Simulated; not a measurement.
# Valence spectra of GeS from ultraviolet to X-rays

GeS, orthorhombic, space group Pnma (No. 62), with a = 10.481 Å, b = 3.646 Å and c = 4.299 Å. A PBEsol calculation by the program (a plane-wave cutoff of 420 eV and 4 × 8 × 6 k-points); the density of states was taken on 4 × 12 × 10 k-points. Each shell's density of states is weighted with its atomic cross section and broadened (Gaussian of 0.3 eV, Lorentzian of 0.05 eV growing by 0.03 eV per eV of depth).

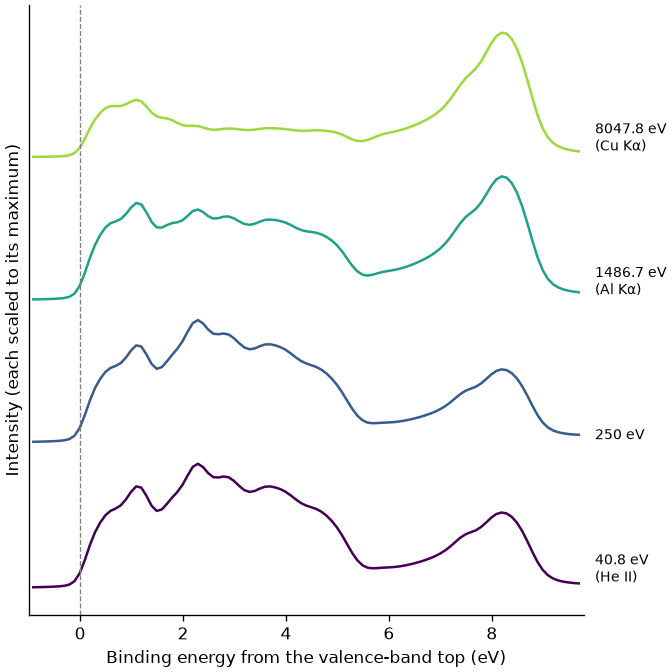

Shares of the plotted intensity:

| photon energy | Ge 4s (%) | S 3p (%) | Ge 4p (%) | S 3s (%) |
| --- | --- | --- | --- | --- |
| 40.8 eV (He II) | 14 | 66 | 12 | 8 |
| 250 eV | 13 | 67 | 8 | 6 |
| 1486.7 eV (Al Kα) | 35 | 34 | 18 | 10 |
| 8047.8 eV (Cu Kα) | 70 | 8 | 12 | 10 |

The strongest peak in the plot lies at 2.3 eV for 40.8 eV photons and at 8.2 eV for 1486.7 eV photons. Ge 4s gives 14 % of the plotted intensity at 40.8 eV and 70 % at 8047.8 eV. Other strong lines lie outside the plot: S 3s at 12.7 eV and Ge 3d at 24.4 eV. Measured levels of such inner shells lie deeper.

The levels are Kohn–Sham ones, so measured peaks can lie elsewhere, and satellites and background are missing.

Cost of the run (SCF and DOS, PBEsol, GeS, 8 atoms, k-mesh 4×8×6, cutoff 420 eV, dense mesh 4×12×10): 47 s of wall time on 4 threads of Intel Xeon at 2.50GHz (Skylake/Cascade Lake), shared host.
